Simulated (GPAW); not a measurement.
# The band structure of GaGeTe

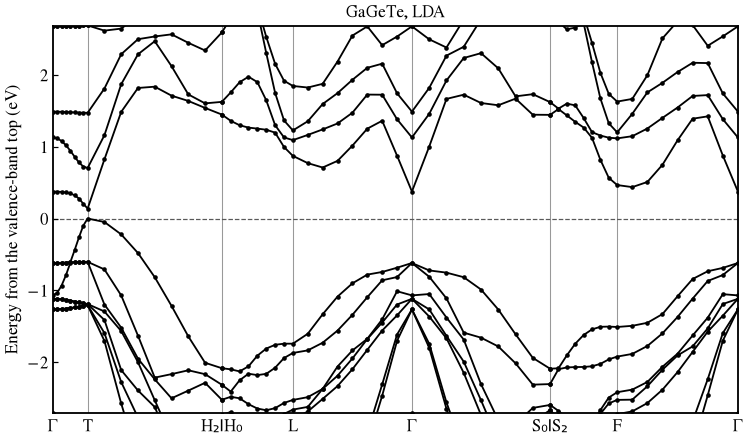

GaGeTe, trigonal, space group R3̄m (No. 166), with a = 4.072 Å and c = 36.015 Å. These bands were taken from an LDA calculation by GPAW (a plane-wave cutoff of 450 eV). Dots are the computed points. Zero is the top of the valence band.

Both band edges lie at T on this path. The gap is 0.14 eV and direct on this path, to within 0.01 eV. Spin–orbit coupling is left out; with Te in the crystal it would split and shift some of these bands, gaps included.

```
point  highest filled (eV)  lowest empty (eV)  difference (eV)
    Γ                −0.62               0.38             1.00
    T                 0.00               0.14             0.14
   H₂                −2.08               1.45             3.53
   H₀                −2.08               1.45             3.53
    L                −1.74               0.87             2.62
   S₀                −2.09               1.44             3.54
   S₂                −2.09               1.44             3.54
    F                −1.51               0.47             1.98
```

Wall times in the study that this comes from, which may hold more runs than are used here (GPAW, LDA, GaGeTe, 6 atoms, cutoff 450 eV), all on 4 MPI ranks of Arm Neoverse V1, shared host:

| run | k-mesh | wall time |
| --- | --- | --- |
| SCF | 6×6×6 | 74 s |
| bands | – | 1.9 min |

Each time is that of one step. Some steps read the files of earlier runs, which need not all be listed here.
